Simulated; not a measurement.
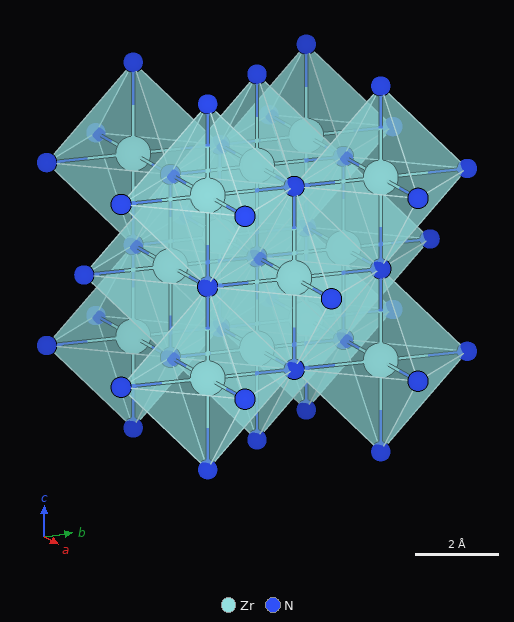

Fig. 1: The structure (polyhedral view of the cell 2 times as large as that of the calculation, set on its symmetry axes, seen slightly off an axis; polyhedra are completed across the faces of the cell).

**Run report: ZrN, single-point calculation**

ZrN (Fm-3m, 4 atoms in the cell), computed with DFT PBE, scalar-relativistic, plane waves, PAW, no spin polarisation.

The structure derives from an entry of the Crystallography Open Database. It belongs to a series of runs on one base structure; here: the relaxed cell repeated 2 times.

Input file
```yaml
crystal:
  lattice:
    - [0.0, -2.2973258794, -2.2973258794]
    - [0.0, 2.2973258794, -2.2973258794]
    - [4.5946517588, 0.0, 0.0]
  atoms:
    - { symbol: Zr, position: [0.5, 0.5, 0.5] }
    - { symbol: Zr, position: [0.0, 1.0, 0.0] }
    - { symbol: "N", position: [0.5, 0.5, 0.0] }
    - { symbol: "N", position: [0.0, 0.0, 0.5] }
basis:
  ecutwfc: 420
kpoints:
  mp_grid: { grid: [10, 10, 8] }
hamiltonian:
  xc: pbe
scf:
  occupations: { method: gaussian, width: 0.15 }
output:
  forces: true
  stress: true
  eigenvalues: true
```

Hardware: 2 threads of AMD EPYC (Zen 5), 32 GiB of memory available, shared host.

Launch command:
```bash
dft run input.yaml --threads 2 --pin off --max-ram 5120MiB --backend cpu --events-out ev --progress --plain --runs-dir out
```

Output
```
Engine: dft, x86_64-unknown-linux-gnu
Pseudopotentials: kind: paw
Pseudopotential: Zr, paw, valence charge 12, recommended cutoff 420 eV (normal), Zr.paw
Pseudopotential: N, paw, valence charge 5, recommended cutoff 420 eV (normal), N.paw
Functional definition: PBE
  parameter kappa = 0.804
  parameter beta = 0.06672455060314922
  exchange = pbe_x(kappa = kappa, mu = beta*pi^2/3)
  correlation = pbe_c(beta = beta)
Crystal: 4 atoms, lattice volume = 48.498 Å³
Basis set: ecut = 420 eV, 927 PW (Γ), exchange–correlation on 48×48×64 points (8 copies of the dense FFT grid, shifted against one another)
Bands: 21, of which v1, the nominal top of the filled ones, is band 17 counted from 1 (16 counted from 0)
Symmetry: 32 space group operations
Space group: Fm-3m (ITA 225), of the structure as read, at distance tolerance 3.6e-5 Å
k-points: 105 of 800
Non-local potential: Zr, projectors of the file, l = 0: 3, l = 1: 2, l = 2: 2, l = 3: 2
Non-local potential: N, projectors of the file, l = 0: 2, l = 1: 2, l = 2: 1
PAW form: soft (Blöchl's): semilocal exchange-correlation on the pseudo side does not see the compensation charge
PAW one-centre angular grid: Zr, 590 points (default); XC on 64 Gauss nodes
PAW one-centre angular grid: N, 110 points (default); XC on 64 Gauss nodes
Initial density: superposition of atomic densities (neutral atoms: chi_scale 0, normalization atom), corrected by the library's trained network
Initial wavefunctions: pseudopotential atomic-orbital guess
Functional: x = pbe(κ = 0.804, μ = 0.2195149727645171), c = pbe(β = 0.06672455060314922)
SCF iter   1: F=—  HF=-9142.621606 eV  |F-HF|=—  |Δ(HF+E_count)|=         —  Δρ=1.20e-3  dr2=7.14e-4  ethr=1.77e-3  ⟨swp⟩=4.4  Hψ=9192  notcnv=0
preconditioner: auto → Kerker (q_TF=auto, 2.571 Å⁻¹)  [metal: Δε(μ)=0.011 eV  Ē_g=17.314 eV  σ=0.150 eV  W_gap=0.04  n_scr=14 (ndim 8)  ℏωp=29.2 eV  f_vac=0.000  D(μ)=1.67/eV (n_scr^D=14)]
SCF iter   2: F=—  HF=-9142.620142 eV  |F-HF|=—  |Δ(HF+E_count)|=   1.46e-3  Δρ=4.39e-4  dr2=4.78e-5  ethr=2.10e-6  ⟨swp⟩=2.2  Hψ=4726  notcnv=0
SCF iter   3: F=—  HF=-9142.620091 eV  |F-HF|=—  |Δ(HF+E_count)|=   5.12e-5  Δρ=2.20e-4  dr2=1.37e-5  ethr=1.41e-7  ⟨swp⟩=2.0  Hψ=3470  notcnv=0
SCF iter   4: F=—  HF=-9142.620101 eV  |F-HF|=—  |Δ(HF+E_count)|=   1.00e-5  Δρ=3.41e-5  dr2=3.32e-7  ethr=4.01e-8  ⟨swp⟩=3.0  Hψ=4045  notcnv=0
iter 5 did not close the SCF: its close was put off for the readings that it lacked (scf_convergence_deferred on its scf_iter line)
SCF iter   5: F=-9142.620101 eV  HF=-9142.620101 eV  |F-HF|=3.37e-8  |Δ(HF+E_count)|=   1.60e-7  Δρ=1.09e-5  dr2=6.02e-8  ethr=9.76e-10  ⟨swp⟩=2.0  Hψ=2984  notcnv=0
SCF iter   6: F=-9142.620101 eV  HF=-9142.620101 eV  |F-HF|=4.18e-11  |Δ(HF+E_count)|=   6.20e-9  Δρ=2.30e-6  dr2=1.58e-9  ethr=1.77e-10  ⟨swp⟩=2.6  Hψ=7628  notcnv=0
SCF 1 converged in 6 iterations: F = -9142.620101 eV  dr2 = 1.58e-9
  greatest PAW one-centre occupation: 0.995 electrons in one spin orbital (limit 2), on the Zr atom at site 1 (counted from 0), in its partial waves of l = 0
SCF converged after 6 iterations
Free energy (F): -9142.620101 eV
Harris-Foulkes:  -9142.620101 eV  (|F-HF|=4.18e-11)
Internal energy: -9142.601329 eV  (E = F + TS)
E sigma→0 (E₀):  -9142.610715 eV
Entropy (-TS):   -0.018772 eV (-4.693 meV/atom)
Fermi energy:    17.597428 eV
--- Per-component energies (eV) ---
  E_band       = -55.868661
  E_kinetic    = 934.332721
  E_local      = -1253.074451  (includes V_loc(G=0)·N_el)
  E_nonlocal   = 246.305311
  E_hartree    = 377.164501
  E_xc         = -448.336070
  E_vxc        = -541.225216  (∫ρ·V_xc dr)
  E_paw        = -6160.811623  (= ΣΔE_a)
  E_vpaw       = -196.537069  (= ΣTr[D̂ρ^β])
  E_aug_tail   = 0.000236  (compensation charges beyond the density's cutoff)
  E_ewald      = -2838.181955
  E_smearing   = -0.018772  (= −TS)
  E_closure    = 0.000000  (closes the sum)
  Σ components = -9142.620101   (vs F -9142.620101, Δ=0.00e0)
--- Forces (eV/Å), atoms counted from 1 ---
  atom   1  Zr     0.00000000     0.00000000     0.00000000
  atom   2  Zr     0.00000000    -0.00000000     0.00000000
  atom   3  N     -0.00000000     0.00000000    -0.00000000
  atom   4  N     -0.00000000     0.00000000     0.00000000
  max |Σ_I F_I| component: 1.05e-29 eV/Å
--- Stress (GPa, compression-positive) ---
        0.664753      -0.000000       0.000000
       -0.000000      -0.238621      -0.000000
        0.000000       0.000000      -0.238621
  P = ⅓ Tr σ = 0.0625 GPa (0.625 kbar)
--- Band table (eV; the first three rows and the last of 105) ---
  k-point 0: bands = ["-32.0382", "-31.8565", "-10.5681", "-10.0172", "-10.0172", "-9.6683", "-9.6683", "-9.6645", "1.3076", "1.8465", "12.9944", "14.1100", "14.4023", "14.4023", "14.9132", "14.9132", "14.9148", "17.1656", "17.1679", "17.1679", "19.1319"]
  k-point 1: bands = ["-32.0313", "-31.8634", "-10.5435", "-10.0041", "-10.0041", "-9.7112", "-9.6819", "-9.6819", "1.4105", "1.9089", "12.7465", "14.1918", "14.2425", "14.3659", "14.3659", "14.7562", "14.7562", "16.9845", "17.5020", "17.5020", "19.1876"]
  k-point 2: bands = ["-32.0117", "-31.8832", "-10.4699", "-9.9668", "-9.9668", "-9.8372", "-9.7202", "-9.7202", "1.6760", "2.0592", "12.1888", "13.0551", "14.2793", "14.2793", "14.4334", "14.4772", "14.4772", "16.5202", "18.2940", "18.2940", "19.3503"]
  k-point 104: bands = ["-31.8558", "-31.8558", "-10.3006", "-10.3006", "-10.3006", "-10.3006", "-10.0748", "-10.0748", "2.4323", "2.4323", "12.1549", "12.1549", "12.8252", "12.8252", "12.8252", "12.8252", "18.5760", "18.5760", "18.5760", "18.5760", "22.0580"]
```

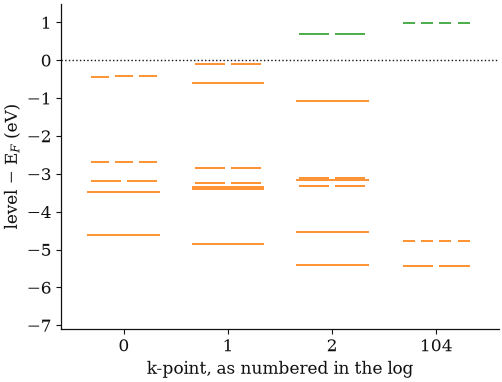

Fig. 2: Kohn–Sham levels near the Fermi level (dotted) at the few k-points that the log prints; levels within 0.02 eV of each other stand side by side. The system is metallic on the full mesh.

Summary

- outcome: converged
- space group (tolerance 0.01 Å): Fm-3m (225)
- electrons treated: 34
- free energy: −9142.6201 eV
- Fermi energy: 17.597 eV
- gap on the k-point mesh: none (metallic)
- pressure: 0.06 GPa
- largest force (length of the vector): under 0.001 eV/Å
- wall time: 0.92 s (CPU time 1.7 s)
- peak memory: 0.44 GiB
